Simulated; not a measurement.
Run report: KCl, geometry relaxation (part 1 of 2)

The run: geometry relaxation of KCl (Pm-3m, 2 atoms in the cell). Method and program: DFT r2SCAN, scalar-relativistic, plane waves, PAW, no spin polarisation.

The structure derives from an entry of the Crystallography Open Database.

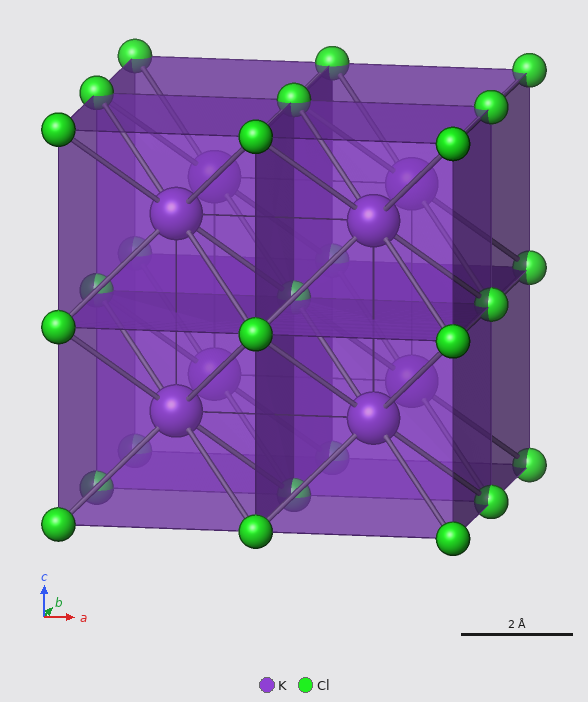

**Figure 1.** The structure as given in the input (polyhedral view of the cell of the calculation, seen slightly off an axis; polyhedra are completed across the faces of the cell).

Input:
```yaml
crystal:
  lattice:
    - [3.634, 0.0, 0.0]
    - [0.0, 3.634, 0.0]
    - [0.0, 0.0, 3.634]
  atoms:
    - { symbol: K, position: [0.0, 0.0, 0.0] }
    - { symbol: Cl, position: [0.5, 0.5, 0.5] }
basis:
  ecutwfc: 500
kpoints:
  mp_grid: { grid: [6, 6, 6] }
hamiltonian:
  xc: r2scan
scf:
  occupations: { method: gaussian, width: 0.1 }
output:
  forces: true
  stress: true
  eigenvalues: true
relax:
  adjacent_minimum: "off"
  f_tol: 0.05
  max_steps: 60
  cell: { stress_tol: 0.61, p_target: 61.0 }
```

Machine: 1 thread of Arm Neoverse V1, 24 GiB of memory available, shared host.

Launched with:
```bash
dft run input.yaml --threads 1 --pin off --max-ram 2560MiB --backend cpu --events-out ev --progress --plain --runs-dir out
```

Log:
```
Engine: dft, aarch64-unknown-linux-gnu
Pseudopotentials: kind: paw
Pseudopotential: K, paw, valence charge 9, recommended cutoff 500 eV (meta_gga), K.paw
Pseudopotential: Cl, paw, valence charge 7, recommended cutoff 500 eV (meta_gga), Cl.paw
Functional definition: r2SCAN
  parameter k0 = 0.174
  parameter k1 = 0.065
  parameter a1 = 4.9479
  exchange = r2scan_x(k0 = k0, k1 = k1, a1 = a1)
  correlation = r2scan_c
Crystal: 2 atoms, lattice volume = 47.990 Å³
Basis set: ecut = 500 eV, 1213 PW (Γ), exchange–correlation on 108×108×108 points (64 copies of the dense FFT grid, shifted against one another)
Bands: 12, of which v1, the nominal top of the filled ones, is band 8 counted from 1 (7 counted from 0)
Symmetry: 48 space group operations
Space group: Pm-3m (ITA 221), of the structure as read, at distance tolerance 3.6e-5 Å
k-points: 20 of 216
Non-local potential: K, projectors of the file, l = 0: 3, l = 1: 2, l = 2: 2
Non-local potential: Cl, projectors of the file, l = 0: 2, l = 1: 2, l = 2: 2
PAW form: soft (Blöchl's): semilocal exchange-correlation on the pseudo side does not see the compensation charge
PAW frozen core: K, regenerated for the run's functional (the file was generated under x = pbe(κ = 0.804, μ = 0.2195149727645171), c = pbe(β = 0.06672455060314922))
PAW frozen core: Cl, regenerated for the run's functional (the file was generated under x = pbe(κ = 0.804, μ = 0.2195149727645171), c = pbe(β = 0.06672455060314922))
PAW one-centre angular grid: K, 302 points (default); XC on 160 Gauss nodes
PAW one-centre angular grid: Cl, 302 points (default); XC on 160 Gauss nodes
Initial density: superposition of atomic densities (neutral atoms: chi_scale 0, normalization atom), corrected by the library's trained network
Initial wavefunctions: pseudopotential atomic-orbital guess
Functional: x = r2scan, c = r2scan; τ floored in thin density (d = 2e-4 eV/Å³)
SCF iter   1: F=—  HF=-2630.304187 eV  |F-HF|=—  |Δ(HF+E_count)|=         —  Δρ=4.39e-3  dr2=4.68e-3  dr2_τ=2.28e-3  ethr=1.77e-3  ⟨swp⟩=5.8  Hψ=1527  notcnv=0
preconditioner: auto → none  [insulator: Δε(μ)=6.403 eV  Ē_g=16.579 eV  σ=0.100 eV  W_gap=1.00  n_scr=6 (ndim 8)  ℏωp=20.1 eV  f_vac=0.000  D(μ)=0.00/eV (n_scr^D=0)  ε∞_Penn≈2.5]
SCF iter   2: F=—  HF=-2630.322131 eV  |F-HF|=—  |Δ(HF+E_count)|=   1.79e-2  Δρ=1.90e-3  dr2=7.20e-4  dr2_τ=6.01e-5  ethr=2.93e-5  ⟨swp⟩=2.0  Hψ=618  notcnv=0
SCF iter   3: F=—  HF=-2630.322126 eV  |F-HF|=—  |Δ(HF+E_count)|=   5.06e-6  Δρ=3.29e-4  dr2=1.94e-5  dr2_τ=5.60e-6  ethr=4.50e-6  ⟨swp⟩=2.3  Hψ=357  notcnv=0
SCF iter   4: F=—  HF=-2630.322133 eV  |F-HF|=—  |Δ(HF+E_count)|=   6.95e-6  Δρ=6.86e-5  dr2=1.56e-6  dr2_τ=7.71e-7  ethr=1.21e-7  ⟨swp⟩=2.2  Hψ=390  notcnv=0
iter 5 did not close the SCF: its close was put off for the readings that it lacked (scf_convergence_deferred on its scf_iter line)
SCF iter   5: F=-2630.322132 eV  HF=-2630.322132 eV  |F-HF|=1.16e-9  |Δ(HF+E_count)|=   2.52e-7  Δρ=1.16e-5  dr2=3.37e-8  dr2_τ=6.62e-9  ethr=9.74e-9  ⟨swp⟩=2.3  Hψ=399  notcnv=0
SCF iter   6: F=-2630.322132 eV  HF=-2630.322132 eV  |F-HF|=6.37e-10  |Δ(HF+E_count)|=   1.31e-8  Δρ=3.18e-6  dr2=3.72e-9  dr2_τ=3.83e-10  ethr=2.11e-10  ⟨swp⟩=2.0  Hψ=856  notcnv=0
SCF 1 converged in 6 iterations: F = -2630.322132 eV  dr2 = 3.72e-9
  greatest PAW one-centre occupation: 0.989 electrons in one spin orbital (limit 2), on the K atom at site 0 (counted from 0), in its partial waves of l = 0
relax step   1: F+E_penalty+E_count = -2630.32213234 eV  Δ(F+E_penalty+E_count) = +0.000e0 eV  max|allowed force component| = 3.501e-30 eV/Å  Δτ_max = 0.0000 Å  P = +3.322 GPa  Ω = 47.990 Å³  (6 SCF iters, dr2 threshold 1.00e-7 eV, accepted)
Crystal: 2 atoms, lattice volume = 41.308 Å³
Basis set: ecut = 500 eV, 1021 PW (Γ), exchange–correlation on 108×108×108 points (64 copies of the dense FFT grid, shifted against one another)
Initial density: handed on by an earlier stage of this run
Initial wavefunctions: those handed on with the density
iter 1 solved again at ethr=5.15e-5 eV; its pass at ethr=3.10e-3 eV (dr2=8.24e-3 eV) is discarded
SCF iter   1: F=—  HF=-2630.144230 eV  |F-HF|=—  |Δ(HF+E_count)|=         —  Δρ=3.24e-3  dr2=8.29e-3  dr2_τ=1.50e-1  ethr=5.15e-5  ⟨swp⟩=1.1  Hψ=1777  notcnv=0
preconditioner: auto → none  [insulator: Δε(μ)=6.435 eV  Ē_g=16.890 eV  σ=0.100 eV  W_gap=1.00  n_scr=6 (ndim 8)  ℏωp=21.6 eV  f_vac=0.000  D(μ)=0.00/eV (n_scr^D=0)  ε∞_Penn≈2.6]
SCF iter   2: F=—  HF=-2630.039438 eV  |F-HF|=—  |Δ(HF+E_count)|=   1.05e-1  Δρ=1.65e-3  dr2=7.76e-4  dr2_τ=2.57e-4  ethr=5.15e-5  ⟨swp⟩=2.0  Hψ=480  notcnv=0
SCF iter   3: F=—  HF=-2630.039597 eV  |F-HF|=—  |Δ(HF+E_count)|=   1.59e-4  Δρ=6.45e-4  dr2=9.23e-5  dr2_τ=1.47e-5  ethr=4.85e-6  ⟨swp⟩=2.0  Hψ=380  notcnv=0
SCF iter   4: F=—  HF=-2630.039628 eV  |F-HF|=—  |Δ(HF+E_count)|=   3.16e-5  Δρ=7.88e-5  dr2=1.28e-6  dr2_τ=6.57e-7  ethr=5.77e-7  ⟨swp⟩=2.0  Hψ=400  notcnv=0
SCF iter   5: F=-2630.039630 eV  HF=-2630.039630 eV  |F-HF|=6.82e-8  |Δ(HF+E_count)|=   1.33e-6  Δρ=1.48e-5  dr2=3.59e-8  dr2_τ=1.48e-8  ethr=1.25e-9  ⟨swp⟩=5.7  Hψ=1371  notcnv=0
SCF 2 converged in 5 iterations: F = -2630.039630 eV  dr2 = 3.59e-8
  greatest PAW one-centre occupation: 0.990 electrons in one spin orbital (limit 2), on the K atom at site 0 (counted from 0), in its partial waves of l = 0
relax step   2: F+E_penalty+E_count = -2630.03962989 eV  Δ(F+E_penalty+E_count) = +2.825e-1 eV  max|allowed force component| = 4.520e-31 eV/Å  Δτ_max = 0.0000 Å  P = +11.265 GPa  Ω = 41.308 Å³  energy of the carried Pulay correction = +7.302e-4 eV  (5 SCF iters, dr2 threshold 2.00e-7 eV, accepted)
Crystal: 2 atoms, lattice volume = 35.277 Å³
Basis set: ecut = 500 eV, 895 PW (Γ), exchange–correlation on 108×108×108 points (64 copies of the dense FFT grid, shifted against one another)
iter 1 solved again at ethr=4.12e-5 eV; its pass at ethr=3.10e-3 eV (dr2=6.59e-3 eV) is discarded
SCF iter   1: F=—  HF=-2629.366786 eV  |F-HF|=—  |Δ(HF+E_count)|=         —  Δρ=3.72e-3  dr2=6.54e-3  dr2_τ=1.78e-1  ethr=4.12e-5  ⟨swp⟩=1.1  Hψ=1784  notcnv=0
preconditioner: auto → none  [insulator: Δε(μ)=5.959 eV  Ē_g=17.304 eV  σ=0.100 eV  W_gap=1.00  n_scr=6 (ndim 8)  ℏωp=23.4 eV  f_vac=0.000  D(μ)=0.00/eV (n_scr^D=0)  ε∞_Penn≈2.8]
SCF iter   2: F=—  HF=-2629.365701 eV  |F-HF|=—  |Δ(HF+E_count)|=   1.09e-3  Δρ=1.97e-3  dr2=9.91e-4  dr2_τ=2.27e-4  ethr=4.09e-5  ⟨swp⟩=2.0  Hψ=480  notcnv=0
SCF iter   3: F=—  HF=-2629.365972 eV  |F-HF|=—  |Δ(HF+E_count)|=   2.71e-4  Δρ=5.62e-4  dr2=5.68e-5  dr2_τ=1.67e-5  ethr=6.19e-6  ⟨swp⟩=2.6  Hψ=380  notcnv=0
SCF iter   4: F=—  HF=-2629.365997 eV  |F-HF|=—  |Δ(HF+E_count)|=   2.56e-5  Δρ=1.40e-4  dr2=3.15e-6  dr2_τ=1.12e-6  ethr=3.55e-7  ⟨swp⟩=2.8  Hψ=396  notcnv=0
SCF iter   5: F=-2629.365999 eV  HF=-2629.365999 eV  |F-HF|=1.63e-7  |Δ(HF+E_count)|=   1.84e-6  Δρ=2.14e-5  dr2=6.33e-8  dr2_τ=4.82e-8  ethr=1.25e-9  ⟨swp⟩=2.8  Hψ=965  notcnv=0
SCF 3 converged in 5 iterations: F = -2629.365999 eV  dr2 = 6.33e-8
relax step   3: F+E_penalty+E_count = -2629.36599916 eV  Δ(F+E_penalty+E_count) = +6.736e-1 eV  max|allowed force component| = 1.315e-30 eV/Å  Δτ_max = 0.0000 Å  P = +26.418 GPa  Ω = 35.277 Å³  energy of the carried Pulay correction = +1.490e-3 eV  (5 SCF iters, dr2 threshold 2.00e-7 eV, accepted)
Crystal: 2 atoms, lattice volume = 29.864 Å³
Basis set: ecut = 500 eV, 739 PW (Γ), exchange–correlation on 108×108×108 points (64 copies of the dense FFT grid, shifted against one another)
iter 1 solved again at ethr=5.36e-5 eV; its pass at ethr=3.10e-3 eV (dr2=8.58e-3 eV) is discarded
SCF iter   1: F=—  HF=-2627.930292 eV  |F-HF|=—  |Δ(HF+E_count)|=         —  Δρ=5.34e-3  dr2=8.41e-3  dr2_τ=2.17e-1  ethr=5.36e-5  ⟨swp⟩=1.1  Hψ=1804  notcnv=0
preconditioner: auto → none  [insulator: Δε(μ)=5.237 eV  Ē_g=17.742 eV  σ=0.100 eV  W_gap=1.00  n_scr=6 (ndim 8)  ℏωp=25.4 eV  f_vac=0.000  D(μ)=0.00/eV (n_scr^D=0)  ε∞_Penn≈3.1]
SCF iter   2: F=—  HF=-2628.054441 eV  |F-HF|=—  |Δ(HF+E_count)|=   1.24e-1  Δρ=2.79e-3  dr2=1.78e-3  dr2_τ=2.46e-4  ethr=5.25e-5  ⟨swp⟩=2.0  Hψ=481  notcnv=0
SCF iter   3: F=—  HF=-2628.054855 eV  |F-HF|=—  |Δ(HF+E_count)|=   4.14e-4  Δρ=5.51e-4  dr2=9.27e-5  dr2_τ=3.15e-5  ethr=1.11e-5  ⟨swp⟩=2.0  Hψ=380  notcnv=0
SCF iter   4: F=—  HF=-2628.054869 eV  |F-HF|=—  |Δ(HF+E_count)|=   1.36e-5  Δρ=1.97e-4  dr2=4.97e-6  dr2_τ=2.18e-6  ethr=5.79e-7  ⟨swp⟩=2.3  Hψ=368  notcnv=0
SCF iter   5: F=—  HF=-2628.054870 eV  |F-HF|=—  |Δ(HF+E_count)|=   1.54e-6  Δρ=5.98e-5  dr2=4.89e-7  dr2_τ=1.53e-7  ethr=3.11e-8  ⟨swp⟩=2.8  Hψ=395  notcnv=0
SCF iter   6: F=-2628.054871 eV  HF=-2628.054871 eV  |F-HF|=1.47e-8  |Δ(HF+E_count)|=   4.68e-7  Δρ=9.11e-6  dr2=1.34e-8  dr2_τ=2.91e-9  ethr=1.25e-9  ⟨swp⟩=5.3  Hψ=1268  notcnv=0
SCF 4 converged in 6 iterations: F = -2628.054871 eV  dr2 = 1.34e-8
relax step   4: F+E_penalty+E_count = -2628.05487062 eV  Δ(F+E_penalty+E_count) = +1.311e0 eV  max|allowed force component| = 6.574e-31 eV/Å  Δτ_max = 0.0000 Å  P = +54.617 GPa  Ω = 29.864 Å³  energy of the carried Pulay correction = +2.273e-3 eV  (6 SCF iters, dr2 threshold 2.00e-7 eV, accepted)
Crystal: 2 atoms, lattice volume = 28.863 Å³
iter 1 solved again at ethr=3.28e-6 eV; its pass at ethr=3.10e-3 eV (dr2=5.25e-4 eV) is discarded
SCF iter   1: F=—  HF=-2627.676220 eV  |F-HF|=—  |Δ(HF+E_count)|=         —  Δρ=1.37e-3  dr2=5.26e-4  dr2_τ=1.03e-2  ethr=3.28e-6  ⟨swp⟩=1.2  Hψ=1735  notcnv=0
preconditioner: auto → none  [insulator: Δε(μ)=5.153 eV  Ē_g=17.854 eV  σ=0.100 eV  W_gap=1.00  n_scr=6 (ndim 8)  ℏωp=25.9 eV  f_vac=0.000  D(μ)=0.00/eV (n_scr^D=0)  ε∞_Penn≈3.1]
SCF iter   2: F=—  HF=-2627.689729 eV  |F-HF|=—  |Δ(HF+E_count)|=   1.35e-2  Δρ=6.90e-4  dr2=1.17e-4  dr2_τ=1.16e-5  ethr=3.28e-6  ⟨swp⟩=2.0  Hψ=477  notcnv=0
SCF iter   3: F=—  HF=-2627.689737 eV  |F-HF|=—  |Δ(HF+E_count)|=   7.99e-6  Δρ=2.35e-4  dr2=1.22e-5  dr2_τ=3.84e-6  ethr=7.30e-7  ⟨swp⟩=2.0  Hψ=395  notcnv=0
SCF iter   4: F=—  HF=-2627.689735 eV  |F-HF|=—  |Δ(HF+E_count)|=   2.17e-6  Δρ=6.28e-5  dr2=5.02e-7  dr2_τ=6.72e-8  ethr=7.61e-8  ⟨swp⟩=2.0  Hψ=393  notcnv=0
SCF iter   5: F=-2627.689735 eV  HF=-2627.689735 eV  |F-HF|=7.62e-9  |Δ(HF+E_count)|=   1.61e-7  Δρ=1.62e-5  dr2=6.85e-8  dr2_τ=1.15e-8  ethr=1.25e-9  ⟨swp⟩=5.2  Hψ=1249  notcnv=0
SCF 5 converged in 5 iterations: F = -2627.689735 eV  dr2 = 6.85e-8
relax step   5: F+E_penalty+E_count = -2627.68973518 eV  Δ(F+E_penalty+E_count) = +3.651e-1 eV  max|allowed force component| = 3.287e-30 eV/Å  Δτ_max = 0.0000 Å  P = +62.533 GPa  Ω = 28.863 Å³  energy of the carried Pulay correction = +2.430e-3 eV  (5 SCF iters, dr2 threshold 2.00e-7 eV, accepted)
Crystal: 2 atoms, lattice volume = 29.045 Å³
iter 1 solved again at ethr=1.16e-7 eV; its pass at ethr=3.10e-3 eV (dr2=1.86e-5 eV) is discarded
SCF iter   1: F=—  HF=-2627.759475 eV  |F-HF|=—  |Δ(HF+E_count)|=         —  Δρ=2.46e-4  dr2=1.70e-5  dr2_τ=3.58e-4  ethr=1.16e-7  ⟨swp⟩=2.0  Hψ=1697  notcnv=0
preconditioner: auto → none  [insulator: Δε(μ)=5.180 eV  Ē_g=17.816 eV  σ=0.100 eV  W_gap=1.00  n_scr=6 (ndim 8)  ℏωp=25.8 eV  f_vac=0.000  D(μ)=0.00/eV (n_scr^D=0)  ε∞_Penn≈3.1]
SCF iter   2: F=—  HF=-2627.759965 eV  |F-HF|=—  |Δ(HF+E_count)|=   4.89e-4  Δρ=1.27e-4  dr2=4.12e-6  dr2_τ=3.71e-7  ethr=1.06e-7  ⟨swp⟩=2.0  Hψ=400  notcnv=0
SCF iter   3: F=—  HF=-2627.759965 eV  |F-HF|=—  |Δ(HF+E_count)|=   5.07e-8  Δρ=5.21e-5  dr2=6.25e-7  dr2_τ=2.16e-7  ethr=2.57e-8  ⟨swp⟩=2.0  Hψ=393  notcnv=0
SCF iter   4: F=-2627.759965 eV  HF=-2627.759965 eV  |F-HF|=2.83e-9  |Δ(HF+E_count)|=   1.66e-7  Δρ=1.46e-5  dr2=3.07e-8  dr2_τ=3.21e-9  ethr=1.25e-9  ⟨swp⟩=5.2  Hψ=1193  notcnv=0
SCF 6 converged in 4 iterations: F = -2627.759965 eV  dr2 = 3.07e-8
```

Timing: the r2SCAN cell relaxation behind this (2 atoms in its input) needed 15 s (wall time) on one thread of Arm Neoverse V1. The machine was shared, so the time is rough. The program was a development build.
